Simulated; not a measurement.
# Geometry relaxation, with input and output: TaO3

TaO3 (Pm-3m, 4 atoms in the cell), computed with DFT PBE, scalar-relativistic, plane waves, PAW, no spin polarisation.

The structure was made by swapping elements on the sites of another compound; it need not be a known phase. It belongs to a series of runs on one base structure; here: W -> Ta on all its sites, cell and atoms relaxed.

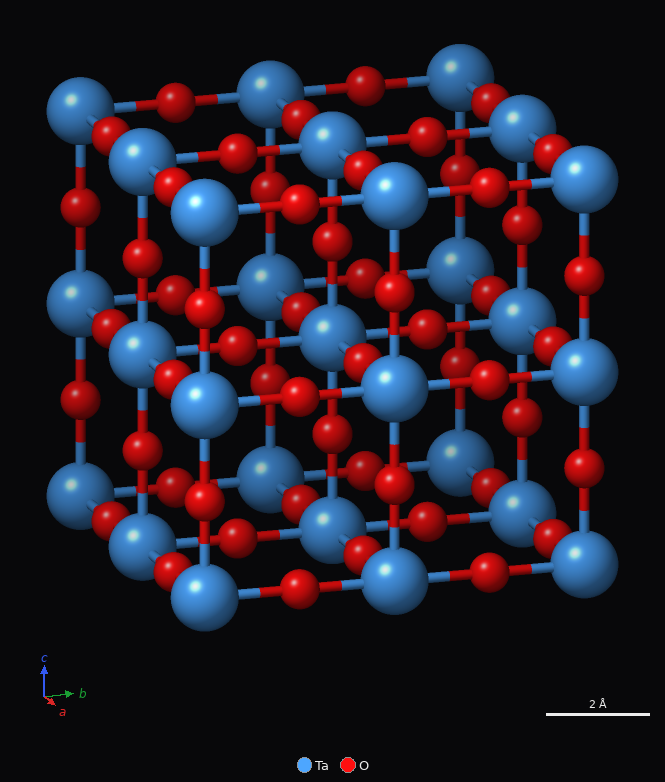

*The input geometry (ball-and-stick view of the cell of the calculation, repeated 2 × 2 × 2, seen slightly off an axis).*

Near neighbours in the crystal (not all of them lie inside the picture): Ta has 6 O at 1.94 Å; O has 2 Ta at 1.94 Å.

**Input**
```yaml
crystal:
  lattice:
    - [3.8803526215, 0.0, 0.0]
    - [0.0, 3.8803526215, 0.0]
    - [0.0, 0.0, 3.8803526215]
  atoms:
    - { symbol: Ta, position: [0.0, 0.0, 0.0] }
    - { symbol: O, position: [0.0, 0.0, 0.5] }
    - { symbol: O, position: [0.0, 0.5, 0.0] }
    - { symbol: O, position: [0.5, 0.0, 0.0] }
basis:
  ecutwfc: 420
kpoints:
  mp_grid: { grid: [6, 6, 6] }
hamiltonian:
  xc: pbe
scf:
  occupations: { method: gaussian, width: 0.1 }
output:
  forces: true
  stress: true
  eigenvalues: true
relax:
  adjacent_minimum: "off"
  f_tol: 0.05
  max_steps: 60
  cell: { stress_tol: 0.5 }
```

Command:
```bash
dft run input.yaml --threads 1 --pin off --max-ram 2560MiB --backend cpu --events-out ev --progress --plain --runs-dir out
```

**Output**
```
Engine: dft, aarch64-unknown-linux-gnu
Pseudopotentials: kind: paw
Pseudopotential: Ta, paw, valence charge 13, recommended cutoff 420 eV (normal), Ta.paw
Pseudopotential: O, paw, valence charge 6, recommended cutoff 420 eV (normal), O.paw
Functional definition: PBE
  parameter kappa = 0.804
  parameter beta = 0.06672455060314922
  exchange = pbe_x(kappa = kappa, mu = beta*pi^2/3)
  correlation = pbe_c(beta = beta)
Crystal: 4 atoms, lattice volume = 58.427 Å³
Basis set: ecut = 420 eV, 1189 PW (Γ), exchange–correlation on 54×54×54 points (8 copies of the dense FFT grid, shifted against one another)
Bands: 20, of which v1, the nominal top of the filled ones, is band 16 counted from 1 (15 counted from 0)
Symmetry: 48 space group operations
Space group: Pm-3m (ITA 221), of the structure as read, at distance tolerance 3.9e-5 Å
k-points: 20 of 216
Non-local potential: Ta, projectors of the file, l = 0: 3, l = 1: 2, l = 2: 2, l = 3: 1
Non-local potential: O, projectors of the file, l = 0: 2, l = 1: 2, l = 2: 1
PAW form: soft (Blöchl's): semilocal exchange-correlation on the pseudo side does not see the compensation charge
PAW one-centre angular grid: Ta, 590 points (default); XC on 64 Gauss nodes
PAW one-centre angular grid: O, 110 points (default); XC on 64 Gauss nodes
Initial density: superposition of atomic densities (neutral atoms: chi_scale 0, normalization atom), corrected by the library's trained network
Initial wavefunctions: pseudopotential atomic-orbital guess
Functional: x = pbe(κ = 0.804, μ = 0.2195149727645171), c = pbe(β = 0.06672455060314922)
SCF iter   1: F=—  HF=-11636.021838 eV  |F-HF|=—  |Δ(HF+E_count)|=         —  Δρ=4.23e-3  dr2=5.56e-3  ethr=1.77e-3  ⟨swp⟩=5.4  Hψ=1929  notcnv=0
preconditioner: auto → LDOS  [metal: Δε(μ)=0.062 eV  Ē_g=11.942 eV  σ=0.100 eV  W_gap=0.33  n_scr=18 (ndim 8)  ℏωp=23.3 eV  f_vac=0.198  D(μ)=4.28/eV (n_scr^D=56)  β→1.0]
SCF iter   2: F=—  HF=-11636.021929 eV  |F-HF|=—  |Δ(HF+E_count)|=   9.16e-5  Δρ=2.31e-3  dr2=3.91e-3  ethr=1.79e-5  ⟨swp⟩=2.0  Hψ=821  notcnv=0
SCF iter   3: F=—  HF=-11636.020925 eV  |F-HF|=—  |Δ(HF+E_count)|=   1.00e-3  Δρ=6.27e-4  dr2=2.28e-4  ethr=1.26e-5  ⟨swp⟩=2.6  Hψ=757  notcnv=0
SCF iter   4: F=—  HF=-11636.020885 eV  |F-HF|=—  |Δ(HF+E_count)|=   4.00e-5  Δρ=1.28e-4  dr2=8.19e-6  ethr=7.35e-7  ⟨swp⟩=2.5  Hψ=591  notcnv=0
SCF iter   5: F=—  HF=-11636.019646 eV  |F-HF|=—  |Δ(HF+E_count)|=   1.24e-3  Δρ=3.45e-5  dr2=4.07e-7  ethr=2.64e-8  ⟨swp⟩=2.0  Hψ=686  notcnv=0
SCF iter   6: F=-11636.019646 eV  HF=-11636.019646 eV  |F-HF|=6.80e-10  |Δ(HF+E_count)|=   2.12e-9  Δρ=7.29e-6  dr2=1.43e-8  ethr=3.23e-10  ⟨swp⟩=5.9  Hψ=1721  notcnv=0
SCF 1 converged in 6 iterations: F = -11636.019646 eV  dr2 = 1.43e-8
  greatest PAW one-centre occupation: 0.999 electrons in one spin orbital (limit 2), on the Ta atom at site 0 (counted from 0), in its partial waves of l = 0
relax step   1: F+E_penalty+E_count = -11636.01964645 eV  Δ(F+E_penalty+E_count) = +0.000e0 eV  max|allowed force component| = 4.010e-29 eV/Å  Δτ_max = 0.0000 Å  P = +11.621 GPa  Ω = 58.427 Å³  (6 SCF iters, dr2 threshold 1.00e-7 eV, accepted)
Crystal: 4 atoms, lattice volume = 61.931 Å³
Basis set: ecut = 420 eV, 1213 PW (Γ), exchange–correlation on 54×54×54 points (8 copies of the dense FFT grid, shifted against one another)
Initial density: handed on by an earlier stage of this run
Initial wavefunctions: those handed on with the density
iter 1 solved again at ethr=1.57e-4 eV; its pass at ethr=3.10e-3 eV (dr2=4.87e-2 eV) is discarded
SCF iter   1: F=—  HF=-11636.136301 eV  |F-HF|=—  |Δ(HF+E_count)|=         —  Δρ=9.05e-3  dr2=4.85e-2  ethr=1.57e-4  ⟨swp⟩=1.1  Hψ=2583  notcnv=0
preconditioner: auto → LDOS  [metal: Δε(μ)=0.054 eV  Ē_g=11.522 eV  σ=0.100 eV  W_gap=0.29  n_scr=18 (ndim 8)  ℏωp=22.6 eV  f_vac=0.228  D(μ)=4.50/eV (n_scr^D=56)  β→1.0]
SCF iter   2: F=—  HF=-11636.117360 eV  |F-HF|=—  |Δ(HF+E_count)|=   1.89e-2  Δρ=3.82e-3  dr2=9.02e-3  ethr=1.57e-4  ⟨swp⟩=2.1  Hψ=810  notcnv=0
SCF iter   3: F=—  HF=-11636.116617 eV  |F-HF|=—  |Δ(HF+E_count)|=   7.43e-4  Δρ=2.24e-3  dr2=3.97e-3  ethr=2.91e-5  ⟨swp⟩=2.0  Hψ=673  notcnv=0
SCF iter   4: F=—  HF=-11636.115646 eV  |F-HF|=—  |Δ(HF+E_count)|=   9.71e-4  Δρ=3.87e-4  dr2=1.42e-4  ethr=1.28e-5  ⟨swp⟩=2.6  Hψ=635  notcnv=0
SCF iter   5: F=—  HF=-11636.114385 eV  |F-HF|=—  |Δ(HF+E_count)|=   1.26e-3  Δρ=9.06e-5  dr2=6.56e-6  ethr=4.59e-7  ⟨swp⟩=2.7  Hψ=753  notcnv=0
SCF iter   6: F=-11636.114385 eV  HF=-11636.114385 eV  |F-HF|=5.44e-8  |Δ(HF+E_count)|=   5.64e-7  Δρ=1.38e-5  dr2=1.58e-7  ethr=1.29e-9  ⟨swp⟩=4.6  Hψ=2111  notcnv=0
SCF 2 converged in 6 iterations: F = -11636.114385 eV  dr2 = 1.58e-7
relax step   2: F+E_penalty+E_count = -11636.11438537 eV  Δ(F+E_penalty+E_count) = -9.474e-2 eV  max|allowed force component| = 3.977e-30 eV/Å  Δτ_max = 0.0000 Å  P = -1.141 GPa  Ω = 61.931 Å³  energy of the carried Pulay correction = -1.327e-2 eV  (6 SCF iters, dr2 threshold 4.00e-7 eV, accepted)
Crystal: 4 atoms, lattice volume = 61.601 Å³
iter 1 solved again at ethr=1.41e-6 eV; its pass at ethr=3.10e-3 eV (dr2=4.38e-4 eV) is discarded
SCF iter   1: F=—  HF=-11636.118267 eV  |F-HF|=—  |Δ(HF+E_count)|=         —  Δρ=7.96e-4  dr2=3.50e-4  ethr=1.41e-6  ⟨swp⟩=2.0  Hψ=2344  notcnv=0
preconditioner: auto → LDOS  [metal: Δε(μ)=0.054 eV  Ē_g=11.547 eV  σ=0.100 eV  W_gap=0.30  n_scr=18 (ndim 8)  ℏωp=22.7 eV  f_vac=0.214  D(μ)=4.52/eV (n_scr^D=56)  β→1.0]
SCF iter   2: F=—  HF=-11636.116883 eV  |F-HF|=—  |Δ(HF+E_count)|=   1.38e-3  Δρ=3.08e-4  dr2=4.77e-5  ethr=1.13e-6  ⟨swp⟩=2.0  Hψ=689  notcnv=0
SCF iter   3: F=—  HF=-11636.116881 eV  |F-HF|=—  |Δ(HF+E_count)|=   1.85e-6  Δρ=1.62e-4  dr2=2.12e-5  ethr=1.54e-7  ⟨swp⟩=2.0  Hψ=664  notcnv=0
SCF iter   4: F=—  HF=-11636.116876 eV  |F-HF|=—  |Δ(HF+E_count)|=   5.15e-6  Δρ=3.12e-5  dr2=6.34e-7  ethr=6.84e-8  ⟨swp⟩=2.8  Hψ=664  notcnv=0
SCF iter   5: F=-11636.116876 eV  HF=-11636.116876 eV  |F-HF|=4.13e-9  |Δ(HF+E_count)|=   2.99e-9  Δρ=7.60e-6  dr2=3.79e-8  ethr=1.29e-9  ⟨swp⟩=5.5  Hψ=1689  notcnv=0
SCF 3 converged in 5 iterations: F = -11636.116876 eV  dr2 = 3.79e-8
relax step   3: F+E_penalty+E_count = -11636.11687623 eV  Δ(F+E_penalty+E_count) = -2.491e-3 eV  max|allowed force component| = 7.297e-30 eV/Å  Δτ_max = 0.0000 Å  P = -0.088 GPa  Ω = 61.601 Å³  energy of the carried Pulay correction = -1.205e-2 eV  (5 SCF iters, dr2 threshold 4.00e-7 eV, accepted)
Initial wavefunctions: pseudopotential atomic-orbital guess (no wavefunctions were taken with the density)
iter 1 solved again at ethr=1.18e-7 eV; its pass at ethr=3.10e-3 eV (dr2=3.66e-5 eV) is discarded
SCF iter   1: F=—  HF=-11636.133073 eV  |F-HF|=—  |Δ(HF+E_count)|=         —  Δρ=5.92e-4  dr2=2.92e-5  ethr=1.18e-7  ⟨swp⟩=3.0  Hψ=2909  notcnv=0
preconditioner: auto → LDOS  [metal: Δε(μ)=0.055 eV  Ē_g=11.546 eV  σ=0.100 eV  W_gap=0.30  n_scr=18 (ndim 8)  ℏωp=22.7 eV  f_vac=0.214  D(μ)=4.52/eV (n_scr^D=56)  β→1.0]
SCF iter   2: F=—  HF=-11636.133405 eV  |F-HF|=—  |Δ(HF+E_count)|=   3.32e-4  Δρ=2.35e-4  dr2=2.47e-5  ethr=9.40e-8  ⟨swp⟩=3.2  Hψ=861  notcnv=0
SCF iter   3: F=—  HF=-11636.133396 eV  |F-HF|=—  |Δ(HF+E_count)|=   9.13e-6  Δρ=6.06e-5  dr2=2.57e-6  ethr=7.96e-8  ⟨swp⟩=2.0  Hψ=618  notcnv=0
SCF iter   4: F=—  HF=-11636.133399 eV  |F-HF|=—  |Δ(HF+E_count)|=   3.16e-6  Δρ=1.27e-5  dr2=5.02e-8  ethr=8.29e-9  ⟨swp⟩=2.5  Hψ=696  notcnv=0
SCF iter   5: F=—  HF=-11636.133399 eV  |F-HF|=—  |Δ(HF+E_count)|=   2.87e-7  Δρ=3.57e-6  dr2=4.83e-9  ethr=1.62e-10  ⟨swp⟩=2.0  Hψ=495  notcnv=0
SCF iter   6: F=-11636.133399 eV  HF=-11636.133399 eV  |F-HF|=6.37e-11  |Δ(HF+E_count)|=   1.27e-8  Δρ=6.00e-7  dr2=1.68e-10  ethr=1.29e-11  ⟨swp⟩=4.5  Hψ=1384  notcnv=0
SCF 4 converged in 6 iterations: F = -11636.133399 eV  dr2 = 1.68e-10
relax step   4: F+E_penalty+E_count = -11636.13339925 eV  Δ(F+E_penalty+E_count) = -1.652e-2 eV  max|allowed force component| = 1.684e-29 eV/Å  Δτ_max = 0.0000 Å  P = +0.356 GPa  Ω = 61.601 Å³  stress off target by 3.56e-1 GPa  SCF on the basis re-selected at this cell (its energy is not comparable with the rows above)  (6 SCF iters)
```

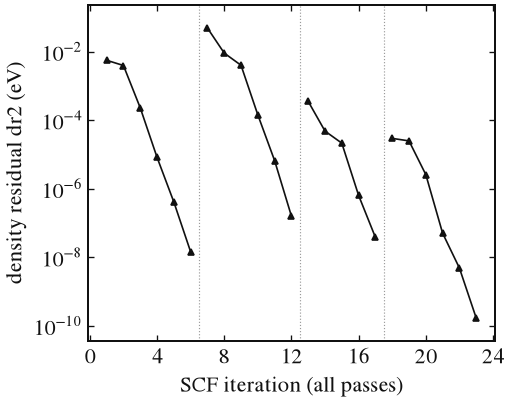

*Convergence of the self-consistent field: density residual dr2 against the SCF iteration. The dotted lines part the SCF passes of the relaxation: geometry steps, rejected trials and re-solves on a re-selected basis.*

The passes take 6, 6, 5 and 6 iterations.

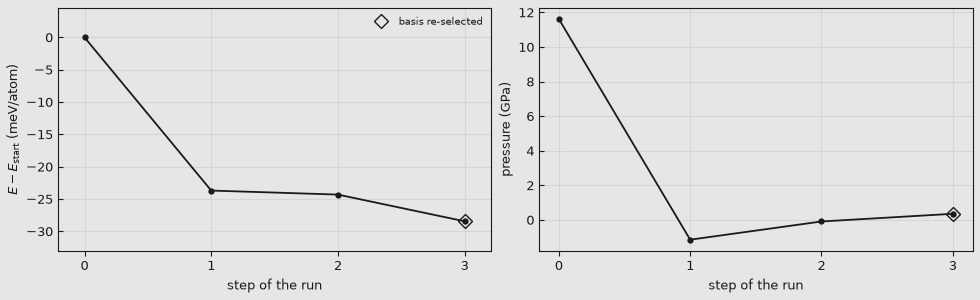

*Progress of the relaxation, step by step (the first geometry is step 0 here and step 1 in the log).*

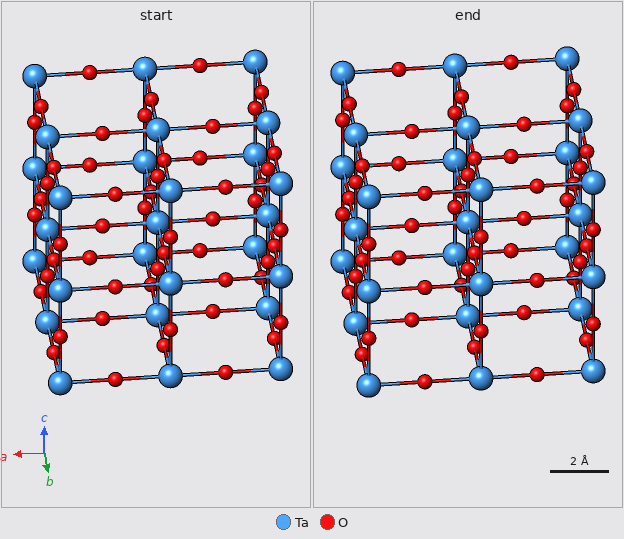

*Before (left) and after (right) the relaxation, at one scale (ball-and-stick view of the cell of the calculation, repeated 2 × 2 × 2, seen at an oblique angle).*

Over 2 geometry steps the energy falls by 24.3 meV per atom. All forces vanish by symmetry, so only the cell relaxes. Pressure: 11.62 GPa at the start and 0.36 GPa at the end. No atom moves by more than 0.005 Å relative to the cell. Cell: a = b = c 3.880 → 3.949 Å (+1.8 %). Volume +5.4 %. Among the contacts that change: Ta1–O2 1.940 → 1.975 Å. The space group stays Pm-3m (No. 221). A last SCF at the same geometry on a re-selected plane-wave basis shifts the energy by −4.1 meV per atom. (Atoms are counted from 1 in the order of the input.)

```
basis re-selected at this cell: Δ(F+E_penalty+E_count) = -1.652e-2 eV, ΔP = +0.444 GPa vs the last step (what re-selecting the basis moved, of the pressure what is left beyond the Pulay correction that the steps carried, after the strain that the cell walked since its last selection, with what the two solves' SCF thresholds leave and, on support functions, any second-order correction that the steps lacked; it is no measure of the basis error at this ecutwfc). This SCF's stress stands 3.56e-1 GPa from its target on what of the cell is left free (relax.cell.stress_tol is 5.00e-1 GPa) and its largest allowed force component is 1.68e-29 eV/Å (relax.f_tol is 5.00e-2 eV/Å): within both
SCF converged after 6 iterations
Free energy (F): -11636.133399 eV
Harris-Foulkes:  -11636.133399 eV  (|F-HF|=6.37e-11)
Internal energy: -11636.110804 eV  (E = F + TS)
E sigma→0 (E₀):  -11636.122102 eV
Entropy (-TS):   -0.022595 eV (-5.649 meV/atom)
Fermi energy:    4.085087 eV
--- Per-component energies (eV) ---
  E_band       = -346.517109
  E_kinetic    = 881.504268
  E_local      = -2565.991850  (includes V_loc(G=0)·N_el)
  E_nonlocal   = 158.610867
  E_hartree    = 939.708058
  E_xc         = -435.757189
  E_vxc        = -480.844097  (∫ρ·V_xc dr)
  E_paw        = -8870.187145  (= ΣΔE_a)
  E_vpaw       = -219.219981  (= ΣTr[D̂ρ^β])
  E_aug_tail   = 0.007194  (compensation charges beyond the density's cutoff)
  E_ewald      = -1744.005007
  E_smearing   = -0.022595  (= −TS)
  E_closure    = 0.000000  (closes the sum)
  Σ components = -11636.133399   (vs F -11636.133399, Δ=0.00e0)
--- Forces (eV/Å), atoms counted from 1 ---
  atom   1  Ta    -0.00000000     0.00000000    -0.00000000
  atom   2  O      0.00000000     0.00000000     0.00000000
  atom   3  O     -0.00000000    -0.00000000     0.00000000
  atom   4  O     -0.00000000     0.00000000     0.00000000
  max |Σ_I F_I| component: 1.22e-29 eV/Å
--- Stress (GPa, compression-positive) ---
        0.355897      -0.000000       0.000000
       -0.000000       0.355897       0.000000
        0.000000       0.000000       0.355897
  P = ⅓ Tr σ = 0.3559 GPa (3.559 kbar)
--- Band table (eV; the first three rows and the last of 20) ---
  k-point 0: bands = ["-62.9566", "-29.4885", "-29.4885", "-29.4885", "-13.2841", "-12.6126", "-12.6126", "1.9193", "1.9193", "1.9193", "3.4306", "3.4306", "3.4306", "3.6308", "3.6308", "3.6308", "7.1218", "7.1218", "7.1218", "11.0039"]
  k-point 1: bands = ["-62.9565", "-29.5142", "-29.4876", "-29.4876", "-13.1830", "-12.6086", "-12.4344", "1.2589", "1.9138", "1.9138", "3.0134", "3.0615", "3.0615", "3.3709", "3.5789", "3.5789", "7.1375", "7.8457", "7.8457", "11.3982"]
  k-point 2: bands = ["-62.9563", "-29.5648", "-29.4856", "-29.4856", "-13.0737", "-12.6007", "-11.9216", "-0.3538", "1.8795", "1.8795", "2.4927", "2.4927", "2.5127", "3.2543", "3.5771", "3.5771", "7.1693", "9.1158", "9.1158", "11.6079"]
  k-point 19: bands = ["-62.9553", "-29.5811", "-29.5811", "-29.5811", "-11.5511", "-11.5511", "-11.5511", "-1.1639", "-1.1639", "-1.0568", "0.1607", "0.1607", "0.1607", "4.3907", "4.3907", "4.3907", "11.2302", "11.2302", "11.2302", "13.7111"]
--- Relaxed structure (3 steps of the walk, 3 accepted, 1 SCFs on fresh bases) ---
  F+E_penalty+E_count = -11636.13339925 eV   max|allowed force component| = 1.684e-29 eV/Å   (the final SCF, on the basis selected at the relaxed cell)
  cell:  # Å, volume = 61.6006 Å³
    - [3.9493736941629556, 3.6913657267422018e-34, 3.851859888774472e-34]
    - [3.6913657267422018e-34, 3.9493736941629556, 1.2839532962581572e-34]
    - [3.851859888774472e-34, 1.2839532962581572e-34, 3.9493736941629556]
  atoms:
    - { symbol: Ta, position: [4.846958884411725e-38, 2.0195662018559097e-38, 1.615652961470621e-38] }
    - { symbol: O, position: [-8.078264806788541e-38, 9.290004528403116e-38, 0.49999999999999994] }
    - { symbol: O, position: [-1.4540876652860302e-37, 0.49999999999999994, -3.231305922941265e-38] }
    - { symbol: O, position: [0.49999999999999994, 1.2117397210260321e-38, 3.2313059228469163e-38] }
```

**Trajectory as extended XYZ (Å, eV, eV/Å), 4 frames, from step=1 to step=4**
```
4
Lattice="3.8804 0.0000 0.0000 0.0000 3.8804 0.0000 0.0000 0.0000 3.8804" Properties=species:S:1:pos:R:3:forces:R:3 step=1 energy=-11636.01965 pressure_GPa=11.62
Ta    0.0000    0.0000    0.0000    0.0000   0.0000   0.0000
O     0.0000    0.0000    1.9402    0.0000   0.0000   0.0000
O     0.0000    1.9402    0.0000    0.0000   0.0000   0.0000
O     1.9402    0.0000    0.0000    0.0000   0.0000   0.0000
4
Lattice="3.9564 0.0000 0.0000 0.0000 3.9564 0.0000 0.0000 0.0000 3.9564" Properties=species:S:1:pos:R:3:forces:R:3 step=2 energy=-11636.11439 pressure_GPa=-1.14
Ta    0.0000    0.0000    0.0000    0.0000   0.0000   0.0000
O     0.0000    0.0000    1.9782    0.0000   0.0000   0.0000
O     0.0000    1.9782    0.0000    0.0000   0.0000   0.0000
O     1.9782    0.0000    0.0000    0.0000   0.0000   0.0000
4
Lattice="3.9494 0.0000 0.0000 0.0000 3.9494 0.0000 0.0000 0.0000 3.9494" Properties=species:S:1:pos:R:3:forces:R:3 step=3 energy=-11636.11688 pressure_GPa=-0.09
Ta    0.0000    0.0000    0.0000    0.0000   0.0000   0.0000
O     0.0000    0.0000    1.9747    0.0000   0.0000   0.0000
O     0.0000    1.9747    0.0000    0.0000   0.0000   0.0000
O     1.9747    0.0000    0.0000    0.0000   0.0000   0.0000
4
Lattice="3.9494 0.0000 0.0000 0.0000 3.9494 0.0000 0.0000 0.0000 3.9494" Properties=species:S:1:pos:R:3:forces:R:3 step=4 energy=-11636.13340 pressure_GPa=0.36
Ta    0.0000    0.0000    0.0000    0.0000   0.0000   0.0000
O     0.0000    0.0000    1.9747    0.0000   0.0000   0.0000
O     0.0000    1.9747    0.0000    0.0000   0.0000   0.0000
O     1.9747    0.0000    0.0000    0.0000   0.0000   0.0000
```

**Results in brief**

- outcome: converged
- space group (tolerance 0.01 Å): Pm-3m (221)
- electrons treated: 31
- free energy: −11636.1334 eV
- Fermi energy: 4.085 eV
- gap on the k-point mesh: none (metallic)
- pressure: 0.36 GPa
- final volume: 61.60 Å³
- largest force (length of the vector) at the end: under 0.001 eV/Å
- final cell: a = 3.949 Å, b = 3.949 Å, c = 3.949 Å, α = 90.00°, β = 90.00°, γ = 90.00°
- hardware: 1 thread of Arm Neoverse V2, 24 GiB of memory available, shared host
- wall time: 5.6 s
- peak memory: 0.31 GiB

**Notes**

Spin–orbit coupling is left out, which matters for Ta. The cell holds an odd number of electrons but the run has no spin polarisation, so it comes out as a metal.
